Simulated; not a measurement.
# HfH2F2: one candidate of a structure search, part 2 of 3

The task: take a trial cell of HfH2F2 to zero force and stress.

DFT PBE, scalar-relativistic, plane waves, PAW. The steps go on from the part before.

## Step 3: A loose first relaxation

input.yaml: that of step 2 with these lines changed.

```diff
@@ -24 +24,6 @@
   eigenvalues: true
+relax:
+  adjacent_minimum: "off"
+  f_tol: 0.04
+  max_steps: 70
+  cell: { stress_tol: 0.4 }
```

On the command line:

```
$ dft run input.yaml --threads 1 --pin off --max-ram 2560MiB --backend cpu --events-out ev --progress --plain --runs-dir out
```

Log:

```text
Warning: RAYON_NUM_THREADS=1 ignored (pool sized by the plan → 1); use --threads N
basis.fft_grid_basis auto: the FFT boxes are laid along the combinations [[1, 0, 1], [0, 1, 1], [0, 0, 1]] of the cell's own vectors, 2.956, 2.956 and 6.435 Å long. The dense box has 20×20×45 points. Along the cell's own vectors, as sized, it would have 45×45×45, 5.06 times as many. Of the 16 symmetry operations that the crystal satisfies within crystal.symmetry.tolerance (time reversal apart; of a slab, those that keep its plane) the dense box along the cell's own vectors carries 16, and the one as laid loses 12 of those. basis.fft_grid_basis: typed keeps the cell's own vectors: state it where this run's energies or levels are differenced outside the engine with another run's, or held beside a run that keeps those vectors.
Engine: dft, aarch64-unknown-linux-gnu
Pseudopotentials: kind: paw
Pseudopotential: Hf, paw, valence charge 26, recommended cutoff 420 eV (normal), Hf.paw
Pseudopotential: H, paw, valence charge 1, recommended cutoff 420 eV (normal), H.paw
Pseudopotential: F, paw, valence charge 7, recommended cutoff 420 eV (normal), F.paw
Functional definition: PBE
  parameter kappa = 0.804
  parameter beta = 0.06672455060314922
  exchange = pbe_x(kappa = kappa, mu = beta*pi^2/3)
  correlation = pbe_c(beta = beta)
Crystal: 5 atoms, lattice volume = 53.193 Å³
Basis set: ecut = 420 eV, 1017 PW (Γ), FFT grids on a1+a3, a2+a3, a3, exchange–correlation on 40×40×90 points (8 copies of the dense FFT grid, shifted against one another)
Bands: 26, of which v1, the nominal top of the filled ones, is band 21 counted from 1 (20 counted from 0)
Symmetry: 16 space group operations
Space group: I4/mmm (ITA 139), of the structure as read, at distance tolerance 3.8e-5 Å
k-points: 59 of 512
Non-local potential: Hf, projectors of the file, l = 0: 3, l = 1: 2, l = 2: 2, l = 3: 3
Non-local potential: H, projectors of the file, l = 0: 2, l = 1: 1
Non-local potential: F, projectors of the file, l = 0: 2, l = 1: 2, l = 2: 1
PAW form: soft (Blöchl's): semilocal exchange-correlation on the pseudo side does not see the compensation charge
PAW one-centre angular grid: Hf, 590 points (default); XC on 64 Gauss nodes
PAW one-centre angular grid: H, 110 points (default); XC on 64 Gauss nodes
PAW one-centre angular grid: F, 110 points (default); XC on 64 Gauss nodes
Initial density: superposition of atomic densities (neutral atoms: chi_scale 0, normalization atom), corrected by the library's trained network
Initial wavefunctions: pseudopotential atomic-orbital guess
Functional: x = pbe(κ = 0.804, μ = 0.2195149727645171), c = pbe(β = 0.06672455060314922)
SCF iter   1: F=—  HF=-17362.329451 eV  |F-HF|=—  |Δ(HF+E_count)|=         —  Δρ=3.46e-2  dr2=2.02e0  ethr=1.77e-3  ⟨swp⟩=4.8  Hψ=5524  notcnv=0
preconditioner: auto → LDOS  [metal: Δε(μ)=0.006 eV  Ē_g=14.956 eV  σ=0.100 eV  W_gap=0.03  n_scr=12 (ndim 8)  ℏωp=32.2 eV  f_vac=0.021  D(μ)=3.72/eV (n_scr^D=42)  β→1.0]
SCF iter   2: F=—  HF=-17362.204733 eV  |F-HF|=—  |Δ(HF+E_count)|=   1.25e-1  Δρ=8.23e-3  dr2=1.02e-2  ethr=1.77e-3  ⟨swp⟩=2.0  Hψ=2225  notcnv=0  defer=15
SCF iter   3: F=—  HF=-17362.211298 eV  |F-HF|=—  |Δ(HF+E_count)|=   6.56e-3  Δρ=3.38e-3  dr2=1.52e-2  ethr=2.42e-5  ⟨swp⟩=2.0  Hψ=2892  notcnv=0  defer=22
SCF iter   4: F=—  HF=-17362.210850 eV  |F-HF|=—  |Δ(HF+E_count)|=   4.47e-4  Δρ=1.63e-3  dr2=1.80e-3  ethr=2.42e-5  ⟨swp⟩=2.0  Hψ=2724  notcnv=0  defer=22
SCF iter   5: F=—  HF=-17362.209391 eV  |F-HF|=—  |Δ(HF+E_count)|=   1.46e-3  Δρ=3.20e-4  dr2=3.41e-5  ethr=4.29e-6  ⟨swp⟩=2.0  Hψ=2691  notcnv=0  defer=22
SCF iter   6: F=—  HF=-17362.209409 eV  |F-HF|=—  |Δ(HF+E_count)|=   1.85e-5  Δρ=8.20e-5  dr2=1.84e-6  ethr=8.13e-8  ⟨swp⟩=2.0  Hψ=2743  notcnv=0  defer=22
SCF iter   7: F=—  HF=-17362.209410 eV  |F-HF|=—  |Δ(HF+E_count)|=   9.74e-7  Δρ=1.98e-5  dr2=2.12e-7  ethr=4.37e-9  ⟨swp⟩=2.9  Hψ=2809  notcnv=0  defer=22
SCF iter   8: F=-17362.209410 eV  HF=-17362.209410 eV  |F-HF|=1.96e-10  |Δ(HF+E_count)|=   3.61e-8  Δρ=2.19e-6  dr2=1.90e-9  ethr=2.38e-10  ⟨swp⟩=5.6  Hψ=5489  notcnv=0
the search or the solves at the SCF's close seem to have found levels that the self-consistency loop had missed (the run counts 1). By its estimate they hold under 1e-12 electrons; where the run keeps them, the occupations were computed again with them
SCF 1 converged in 8 iterations: F = -17362.209410 eV  dr2 = 1.90e-9
relax step   1: F+E_penalty+E_count = -17362.20941012 eV  Δ(F+E_penalty+E_count) = +0.000e0 eV  max|allowed force component| = 1.369e0 eV/Å  Δτ_max = 0.0000 Å  P = -3.734 GPa  Ω = 53.193 Å³  (8 SCF iters, dr2 threshold 1.00e-7 eV, accepted)
Crystal: 5 atoms, lattice volume = 51.551 Å³
Basis set: ecut = 420 eV, 975 PW (Γ), FFT grids on a1+a3, a2+a3, a3, exchange–correlation on 40×40×90 points (8 copies of the dense FFT grid, shifted against one another)
Initial density: handed on by an earlier stage of this run
Initial wavefunctions: those handed on with the density
iter 1 solved again at ethr=7.57e-4 eV; its pass at ethr=3.10e-3 eV (dr2=3.18e-1 eV) is discarded
SCF iter   1: F=—  HF=-17362.967016 eV  |F-HF|=—  |Δ(HF+E_count)|=         —  Δρ=1.85e-2  dr2=3.18e-1  ethr=7.57e-4  ⟨swp⟩=1.2  Hψ=8314  notcnv=0
preconditioner: auto → Kerker (q_TF=auto, 2.637 Å⁻¹)  [metal: Δε(μ)=0.017 eV  Ē_g=15.042 eV  σ=0.100 eV  W_gap=0.10  n_scr=12 (ndim 8)  ℏωp=32.7 eV  f_vac=0.005  D(μ)=3.61/eV (n_scr^D=42)]
SCF iter   2: F=—  HF=-17362.954100 eV  |F-HF|=—  |Δ(HF+E_count)|=   1.29e-2  Δρ=8.60e-3  dr2=7.51e-2  ethr=7.56e-4  ⟨swp⟩=1.0  Hψ=1535  notcnv=0
SCF iter   3: F=—  HF=-17362.951293 eV  |F-HF|=—  |Δ(HF+E_count)|=   2.81e-3  Δρ=2.88e-3  dr2=4.77e-3  ethr=1.79e-4  ⟨swp⟩=2.0  Hψ=1971  notcnv=0
SCF iter   4: F=—  HF=-17362.947470 eV  |F-HF|=—  |Δ(HF+E_count)|=   3.82e-3  Δρ=1.61e-3  dr2=2.07e-3  ethr=1.14e-5  ⟨swp⟩=2.0  Hψ=2436  notcnv=0
SCF iter   5: F=—  HF=-17362.947319 eV  |F-HF|=—  |Δ(HF+E_count)|=   1.50e-4  Δρ=4.75e-4  dr2=9.61e-5  ethr=4.93e-6  ⟨swp⟩=2.2  Hψ=2267  notcnv=0
SCF iter   6: F=—  HF=-17362.947328 eV  |F-HF|=—  |Δ(HF+E_count)|=   9.25e-6  Δρ=1.48e-4  dr2=8.23e-6  ethr=2.29e-7  ⟨swp⟩=2.0  Hψ=2761  notcnv=0
SCF iter   7: F=—  HF=-17362.947334 eV  |F-HF|=—  |Δ(HF+E_count)|=   5.25e-6  Δρ=3.94e-5  dr2=6.52e-7  ethr=1.96e-8  ⟨swp⟩=2.0  Hψ=2485  notcnv=0
SCF iter   8: F=-17362.947334 eV  HF=-17362.947334 eV  |F-HF|=2.98e-8  |Δ(HF+E_count)|=   3.37e-7  Δρ=1.12e-5  dr2=7.51e-8  ethr=1.19e-9  ⟨swp⟩=6.4  Hψ=7500  notcnv=0
the search or the solves at the SCF's close seem to have found levels that the self-consistency loop had missed (the run counts 5). By its estimate they hold under 1e-12 electrons; where the run keeps them, the occupations were computed again with them
SCF 2 converged in 8 iterations: F = -17362.947334 eV  dr2 = 7.51e-8
relax step   2: F+E_penalty+E_count = -17362.94733397 eV  Δ(F+E_penalty+E_count) = -7.379e-1 eV  max|allowed force component| = 1.604e0 eV/Å  Δτ_max = 0.1085 Å  P = -4.756 GPa  Ω = 51.551 Å³  energy of the carried Pulay correction = +5.398e-3 eV  (8 SCF iters, dr2 threshold 5.00e-7 eV, accepted)
Crystal: 5 atoms, lattice volume = 49.559 Å³
Basis set: ecut = 420 eV, 943 PW (Γ), FFT grids on a1+a3, a2+a3, a3, exchange–correlation on 40×40×90 points (8 copies of the dense FFT grid, shifted against one another)
iter 1 solved again at ethr=1.65e-3 eV; its pass at ethr=3.10e-3 eV (dr2=6.94e-1 eV) is discarded
SCF iter   1: F=—  HF=-17363.780438 eV  |F-HF|=—  |Δ(HF+E_count)|=         —  Δρ=2.62e-2  dr2=6.95e-1  ethr=1.65e-3  ⟨swp⟩=1.8  Hψ=8769  notcnv=0
preconditioner: auto → Kerker (q_TF=auto, 2.654 Å⁻¹)  [metal: Δε(μ)=0.042 eV  Ē_g=15.182 eV  σ=0.100 eV  W_gap=0.23  n_scr=12 (ndim 8)  ℏωp=33.4 eV  f_vac=0.000  D(μ)=3.22/eV (n_scr^D=34)]
SCF iter   2: F=—  HF=-17363.747891 eV  |F-HF|=—  |Δ(HF+E_count)|=   3.25e-2  Δρ=1.08e-2  dr2=1.39e-1  ethr=1.65e-3  ⟨swp⟩=1.6  Hψ=1735  notcnv=0
SCF iter   3: F=—  HF=-17363.737096 eV  |F-HF|=—  |Δ(HF+E_count)|=   1.08e-2  Δρ=3.31e-3  dr2=7.20e-3  ethr=3.30e-4  ⟨swp⟩=1.8  Hψ=1901  notcnv=0
SCF iter   4: F=—  HF=-17363.737378 eV  |F-HF|=—  |Δ(HF+E_count)|=   2.83e-4  Δρ=1.80e-3  dr2=1.11e-3  ethr=1.71e-5  ⟨swp⟩=2.7  Hψ=3271  notcnv=0
SCF iter   5: F=—  HF=-17363.735096 eV  |F-HF|=—  |Δ(HF+E_count)|=   2.28e-3  Δρ=8.03e-4  dr2=2.12e-4  ethr=2.64e-6  ⟨swp⟩=3.0  Hψ=3219  notcnv=0
SCF iter   6: F=—  HF=-17363.735132 eV  |F-HF|=—  |Δ(HF+E_count)|=   3.58e-5  Δρ=2.99e-4  dr2=4.26e-5  ethr=5.04e-7  ⟨swp⟩=2.2  Hψ=2777  notcnv=0
SCF iter   7: F=—  HF=-17363.735131 eV  |F-HF|=—  |Δ(HF+E_count)|=   1.18e-6  Δρ=7.86e-5  dr2=2.87e-6  ethr=1.01e-7  ⟨swp⟩=2.3  Hψ=2412  notcnv=0
SCF iter   8: F=-17363.735130 eV  HF=-17363.735130 eV  |F-HF|=2.33e-8  |Δ(HF+E_count)|=   5.39e-7  Δρ=1.58e-5  dr2=1.57e-7  ethr=1.19e-9  ⟨swp⟩=8.1  Hψ=8967  notcnv=0
SCF 3 converged in 8 iterations: F = -17363.735130 eV  dr2 = 1.57e-7
relax step   3: F+E_penalty+E_count = -17363.73512997 eV  Δ(F+E_penalty+E_count) = -7.878e-1 eV  max|allowed force component| = 1.601e0 eV/Å  Δτ_max = 0.1280 Å  P = -4.908 GPa  Ω = 49.559 Å³  energy of the carried Pulay correction = +1.218e-2 eV  (8 SCF iters, dr2 threshold 5.00e-7 eV, accepted)
[... from here on, the SCF cycles and remarks between the steps are left out ...]
relax step   4: F+E_penalty+E_count = -17364.46118204 eV  Δ(F+E_penalty+E_count) = -7.261e-1 eV  max|allowed force component| = 1.300e0 eV/Å  Δτ_max = 0.1228 Å  P = -4.231 GPa  Ω = 47.497 Å³  energy of the carried Pulay correction = +1.949e-2 eV  (9 SCF iters, dr2 threshold 5.00e-7 eV, accepted)
relax step   5: F+E_penalty+E_count = -17365.12018443 eV  Δ(F+E_penalty+E_count) = -6.590e-1 eV  max|allowed force component| = 8.884e-1 eV/Å  Δτ_max = 0.0782 Å  P = -3.760 GPa  Ω = 45.786 Å³  energy of the carried Pulay correction = +2.578e-2 eV  (8 SCF iters, dr2 threshold 5.00e-7 eV, accepted)
relax step   6: F+E_penalty+E_count = -17365.94485003 eV  Δ(F+E_penalty+E_count) = -8.247e-1 eV  max|allowed force component| = 6.250e-1 eV/Å  Δτ_max = 0.0444 Å  P = -3.485 GPa  Ω = 44.159 Å³  energy of the carried Pulay correction = +3.197e-2 eV  (10 SCF iters, dr2 threshold 5.00e-7 eV, accepted)
relax step   7: F+E_penalty+E_count = -17366.79997540 eV  Δ(F+E_penalty+E_count) = -8.551e-1 eV  max|allowed force component| = 9.631e-1 eV/Å  Δτ_max = 0.0234 Å  P = -2.400 GPa  Ω = 42.470 Å³  energy of the carried Pulay correction = +3.862e-2 eV  (6 SCF iters, dr2 threshold 5.00e-7 eV, accepted)
relax step   8: F+E_penalty+E_count = -17367.43807685 eV  Δ(F+E_penalty+E_count) = -6.381e-1 eV  max|allowed force component| = 1.348e0 eV/Å  Δτ_max = 0.0514 Å  P = +2.058 GPa  Ω = 40.463 Å³  energy of the carried Pulay correction = +4.683e-2 eV  (8 SCF iters, dr2 threshold 5.00e-7 eV, accepted)
relax step   9: F+E_penalty+E_count = -17368.01648834 eV  Δ(F+E_penalty+E_count) = -5.784e-1 eV  max|allowed force component| = 2.071e0 eV/Å  Δτ_max = 0.1443 Å  P = +7.970 GPa  Ω = 38.843 Å³  energy of the carried Pulay correction = +5.373e-2 eV  (8 SCF iters, dr2 threshold 5.00e-7 eV, accepted)
relax step  10: F+E_penalty+E_count = -17368.67373195 eV  Δ(F+E_penalty+E_count) = -6.572e-1 eV  max|allowed force component| = 2.675e0 eV/Å  Δτ_max = 0.1927 Å  P = +6.628 GPa  Ω = 39.079 Å³  energy of the carried Pulay correction = +5.271e-2 eV  (9 SCF iters, dr2 threshold 5.00e-7 eV, accepted)
relax step  11: F+E_penalty+E_count = -17369.18236537 eV  Δ(F+E_penalty+E_count) = -5.086e-1 eV  max|allowed force component| = 4.890e-1 eV/Å  Δτ_max = 0.1940 Å  P = +7.278 GPa  Ω = 39.353 Å³  energy of the carried Pulay correction = +5.153e-2 eV  (9 SCF iters, dr2 threshold 5.00e-7 eV, accepted)
relax step  12: F+E_penalty+E_count = -17369.14425466 eV  Δ(F+E_penalty+E_count) = +3.811e-2 eV  max|allowed force component| = 8.601e-1 eV/Å  Δτ_max = 0.0665 Å  P = -7.274 GPa  Ω = 43.546 Å³  energy of the carried Pulay correction = +3.435e-2 eV  (9 SCF iters, dr2 threshold 5.00e-7 eV, rejected (line search))
relax step  13: F+E_penalty+E_count = -17369.22918307 eV  Δ(F+E_penalty+E_count) = -4.682e-2 eV  max|allowed force component| = 2.141e-2 eV/Å  Δτ_max = 0.0283 Å  P = +0.699 GPa  Ω = 41.015 Å³  energy of the carried Pulay correction = +4.454e-2 eV  (10 SCF iters, accepted)
relax step  14: F+E_penalty+E_count = -17369.22903649 eV  Δ(F+E_penalty+E_count) = +1.466e-4 eV  max|allowed force component| = 1.892e-2 eV/Å  Δτ_max = 0.0011 Å  P = +0.028 GPa  Ω = 41.180 Å³  energy of the carried Pulay correction = +4.386e-2 eV  (6 SCF iters, dr2 threshold 5.00e-7 eV, accepted)
relax step  15: F+E_penalty+E_count = -17369.38906996 eV  Δ(F+E_penalty+E_count) = -1.600e-1 eV  max|allowed force component| = 1.627e-2 eV/Å  Δτ_max = 0.0000 Å  P = +4.615 GPa  Ω = 41.180 Å³  stress off target by 7.00e0 GPa  SCF on the basis re-selected at this cell (its energy is not comparable with the rows above)  (8 SCF iters)
relax step  16: F+E_penalty+E_count = -17369.42246095 eV  Δ(F+E_penalty+E_count) = -3.339e-2 eV  max|allowed force component| = 8.432e-3 eV/Å  Δτ_max = 0.0017 Å  P = +1.629 GPa  Ω = 42.206 Å³  energy of the carried Pulay correction = -4.689e-3 eV  (8 SCF iters, dr2 threshold 5.00e-7 eV, accepted)
relax step  17: F+E_penalty+E_count = -17369.42580260 eV  Δ(F+E_penalty+E_count) = -3.342e-3 eV  max|allowed force component| = 1.596e-2 eV/Å  Δτ_max = 0.0023 Å  P = -0.078 GPa  Ω = 42.855 Å³  energy of the carried Pulay correction = -7.612e-3 eV  (7 SCF iters, dr2 threshold 5.00e-7 eV, accepted)
relax step  18: F+E_penalty+E_count = -17369.43750751 eV  Δ(F+E_penalty+E_count) = -1.170e-2 eV  max|allowed force component| = 1.816e-2 eV/Å  Δτ_max = 0.0000 Å  P = +0.414 GPa  Ω = 42.855 Å³  stress off target by 5.68e-1 GPa  SCF on the basis re-selected at this cell (its energy is not comparable with the rows above)  (6 SCF iters)
relax step  19: F+E_penalty+E_count = -17369.43707460 eV  Δ(F+E_penalty+E_count) = +4.329e-4 eV  max|allowed force component| = 5.050e-3 eV/Å  Δτ_max = 0.0004 Å  P = +0.023 GPa  Ω = 43.031 Å³  energy of the carried Pulay correction = -8.005e-4 eV  (6 SCF iters, dr2 threshold 5.00e-7 eV, accepted)
iter 1 solved again at ethr=1.89e-8 eV; its pass at ethr=3.10e-3 eV (dr2=7.96e-6 eV) is discarded
SCF iter   1: F=—  HF=-17369.437913 eV  |F-HF|=—  |Δ(HF+E_count)|=         —  Δρ=7.95e-5  dr2=4.02e-7  ethr=1.89e-8  ⟨swp⟩=3.3  Hψ=10013  notcnv=0
preconditioner: auto → Kerker (q_TF=auto, 2.717 Å⁻¹)  [metal: Δε(μ)=0.024 eV  Ē_g=17.465 eV  σ=0.100 eV  W_gap=0.14  n_scr=14 (ndim 8)  ℏωp=35.8 eV  f_vac=0.001  D(μ)=2.90/eV (n_scr^D=30)]
SCF iter   2: F=—  HF=-17369.437888 eV  |F-HF|=—  |Δ(HF+E_count)|=   2.49e-5  Δρ=3.84e-5  dr2=1.29e-7  ethr=9.58e-10  ⟨swp⟩=2.0  Hψ=2575  notcnv=0
SCF iter   3: F=—  HF=-17369.437890 eV  |F-HF|=—  |Δ(HF+E_count)|=   1.75e-6  Δρ=1.17e-5  dr2=1.72e-8  ethr=3.07e-10  ⟨swp⟩=2.1  Hψ=2666  notcnv=0
SCF iter   4: F=-17369.437890 eV  HF=-17369.437890 eV  |F-HF|=4.37e-9  |Δ(HF+E_count)|=   8.11e-8  Δρ=2.81e-6  dr2=2.70e-9  ethr=7.62e-12  ⟨swp⟩=2.7  Hψ=6126  notcnv=0
SCF 20 converged in 4 iterations: F = -17369.437890 eV  dr2 = 2.70e-9
relax step  20: F+E_penalty+E_count = -17369.43789001 eV  Δ(F+E_penalty+E_count) = -8.154e-4 eV  max|allowed force component| = 4.724e-3 eV/Å  Δτ_max = 0.0000 Å  P = +0.034 GPa  Ω = 43.031 Å³  stress off target by 4.75e-2 GPa  SCF on the basis re-selected at this cell (its energy is not comparable with the rows above)  (4 SCF iters)
basis re-selected at this cell: Δ(F+E_penalty+E_count) = -8.154e-4 eV, ΔP = +0.012 GPa vs the last step (what re-selecting the basis moved, of the pressure what is left beyond the Pulay correction that the steps carried, after the strain that the cell walked since its last selection, with what the two solves' SCF thresholds leave and, on support functions, any second-order correction that the steps lacked; it is no measure of the basis error at this ecutwfc). This SCF's stress stands 4.75e-2 GPa from its target on what of the cell is left free (relax.cell.stress_tol is 4.00e-1 GPa) and its largest allowed force component is 4.72e-3 eV/Å (relax.f_tol is 4.00e-2 eV/Å): within both
SCF converged after 4 iterations
Free energy (F): -17369.437890 eV
Harris-Foulkes:  -17369.437890 eV  (|F-HF|=4.37e-9)
Internal energy: -17369.423377 eV  (E = F + TS)
E sigma→0 (E₀):  -17369.430633 eV
Entropy (-TS):   -0.014513 eV (-2.903 meV/atom)
Fermi energy:    15.578860 eV
--- Per-component energies (eV) ---
  E_band       = -101.860797
  E_kinetic    = 862.411047
  E_local      = -6524.522564  (includes V_loc(G=0)·N_el)
  E_nonlocal   = -1096.170211
  E_hartree    = 2925.242251
  E_xc         = -476.023827
  E_vxc        = -492.235875  (∫ρ·V_xc dr)
  E_paw        = -7325.812968  (= ΣΔE_a)
  E_vpaw       = 1298.168282  (= ΣTr[D̂ρ^β])
  E_aug_tail   = 0.001696  (compensation charges beyond the density's cutoff)
  E_ewald      = -5734.548800
  E_smearing   = -0.014513  (= −TS)
  E_closure    = 0.000000  (closes the sum)
  Σ components = -17369.437890   (vs F -17369.437890, Δ=0.00e0)
--- Forces (eV/Å), atoms counted from 1 ---
  atom   1  Hf    -0.00000000     0.00000000    -0.00000000
  atom   2  H      0.00000000    -0.00000000     0.00472445
  atom   3  H      0.00000000    -0.00000000    -0.00472445
  atom   4  F      0.00000000    -0.00000000     0.00000000
  atom   5  F      0.00000000    -0.00000000     0.00000000
  max |Σ_I F_I| component: 7.01e-18 eV/Å
--- Stress (GPa, compression-positive) ---
        0.047477      -0.000000       0.000000
       -0.000000       0.047477       0.000000
       -0.000000       0.000000       0.007247
  P = ⅓ Tr σ = 0.0341 GPa (0.341 kbar)
--- Band table (eV; the first three rows and the last of 59) ---
  k-point 0: bands = ["-48.8870", "-17.7261", "-17.3207", "-17.3207", "-11.6033", "-10.2505", "1.1223", "1.1343", "1.1343", "1.1396", "1.1644", "1.2355", "1.2355", "4.3804", "6.2612", "6.2612", "6.8565", "6.9291", "9.1398", "9.1398", "15.5419", "16.0453", "17.0350", "18.0410", "18.1674", "18.1674"]
  k-point 1: bands = ["-48.8853", "-17.7233", "-17.3595", "-17.3441", "-11.4770", "-10.3476", "1.1255", "1.1296", "1.1337", "1.1379", "1.1623", "1.2324", "1.2346", "4.5026", "6.0765", "6.6648", "6.9530", "6.9767", "8.5946", "9.1791", "15.4959", "16.2314", "16.2557", "17.9398", "17.9438", "18.1136"]
  k-point 2: bands = ["-48.8810", "-17.7167", "-17.4445", "-17.4003", "-11.1669", "-10.5721", "1.1257", "1.1306", "1.1320", "1.1356", "1.1588", "1.2279", "1.2325", "4.4070", "5.8613", "7.0182", "7.0378", "7.7083", "7.7201", "9.2686", "14.5745", "16.6869", "16.8192", "17.3419", "18.0615", "18.6594"]
  k-point 58: bands = ["-48.8860", "-17.8869", "-17.3298", "-17.3298", "-11.2091", "-10.2911", "1.1236", "1.1251", "1.1251", "1.1369", "1.1377", "1.2346", "1.2346", "2.7464", "6.7129", "6.7129", "8.0266", "8.3243", "8.9804", "8.9804", "14.0737", "16.4199", "16.9232", "16.9232", "17.2362", "17.4452"]
--- Relaxed structure (17 steps of the walk, 16 accepted, 3 SCFs on fresh bases) ---
  F+E_penalty+E_count = -17369.43789001 eV   max|allowed force component| = 4.724e-3 eV/Å   (the final SCF, on the basis selected at the relaxed cell)
  cell:  # Å, volume = 43.0313 Å³
    - [-1.7370647611381405, 1.7370647611381405, 3.5652730397136865]
    - [1.7370647611381405, -1.7370647611381405, 3.5652730397136865]
    - [1.7370647611381405, 1.7370647611381405, -3.5652730397136865]
  atoms:
    - { symbol: Hf, position: [1.5962481219212076e-18, 1.596248121921208e-18, 3.040122319057452e-34] }
    - { symbol: H, position: [0.5542838548915441, 0.5542838548915441, -3.797067621826104e-34] }
    - { symbol: H, position: [0.445716145108456, 0.445716145108456, -5.697248880256863e-34] }
    - { symbol: F, position: [0.7500000000000001, 0.24999999999999997, 0.5000000000000001] }
    - { symbol: F, position: [0.24999999999999997, 0.7500000000000001, 0.5000000000000001] }
```

Run time: 1.8 min. Hardware: 1 thread of Arm Neoverse V1, shared host; peak memory 0.37 GiB.

Relaxation path:

```
step  E - E(step 1) (eV/cell)  largest force component (eV/Å)  pressure (GPa)  volume (Å³)
   1                   0.0000                          1.3691           -3.73        53.19
   2                  -0.7379                          1.6035           -4.76        51.55
   3                  -1.5257                          1.6006           -4.91        49.56
   4                  -2.2518                          1.3003           -4.23        47.50
   5                  -2.9108                          0.8884           -3.76        45.79
   6                  -3.7354                          0.6250           -3.48        44.16
   7                  -4.5906                          0.9631           -2.40        42.47
   8                  -5.2287                          1.3483            2.06        40.46
   9                  -5.8071                          2.0710            7.97        38.84
  10                  -6.4643                          2.6750            6.63        39.08
  11                  -6.9730                          0.4890            7.28        39.35
  12                  -6.9348                          0.8601           -7.27        43.55
  13                  -7.0198                          0.0214            0.70        41.02
  14                  -7.0196                          0.0189            0.03        41.18
  15                  -7.1797                          0.0163            4.61        41.18
  16                  -7.2131                          0.0084            1.63        42.21
  17                  -7.2164                          0.0160           -0.08        42.86
  18                  -7.2281                          0.0182            0.41        42.86
  19                  -7.2277                          0.0050            0.02        43.03
  20                  -7.2285                          0.0047            0.03        43.03
```

Step 1 is the start. Steps 15, 18, 20 each repeat the geometry before them on a plane-wave basis chosen anew, so the energy can jump there without any move. Step 12 was tried and not accepted.

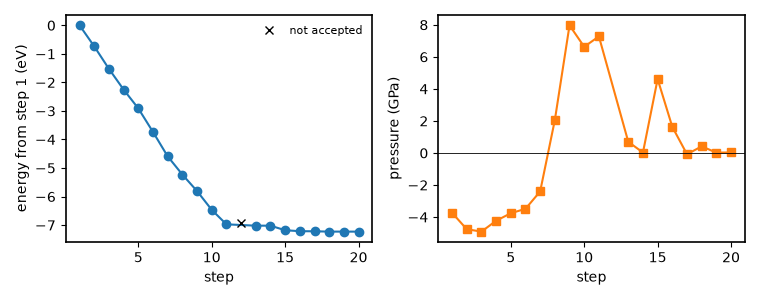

Energy and pressure along the relaxation.

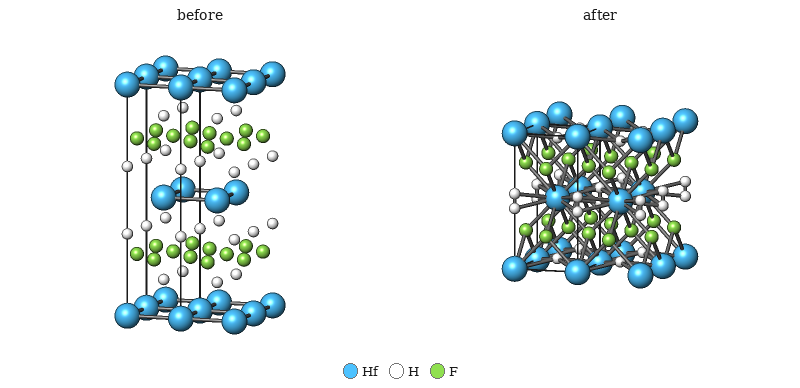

The structure before (left) and after (right) the relaxation, drawn at the same scale.

Lengths and angles in the start's conventional setting:

|  | before | after | change |
| --- | --- | --- | --- |
| a (Å) | 2.956 | 3.474 | +17.5 % |
| b (Å) | 2.956 | 3.474 | +17.5 % |
| c (Å) | 12.172 | 7.131 | -41.4 % |
| volume (Å³/atom) | 10.64 | 8.61 | -19.1 % |
| shortest distance (Å) | 1.948 | 0.774 | -60.3 % |
| space group (0.01 Å) | I4/mmm | I4/mmm | same |

Forces and stress were held to the start's 16 operations: a distortion of lower symmetry was not tested.

(Continued in part 3 of 3.)
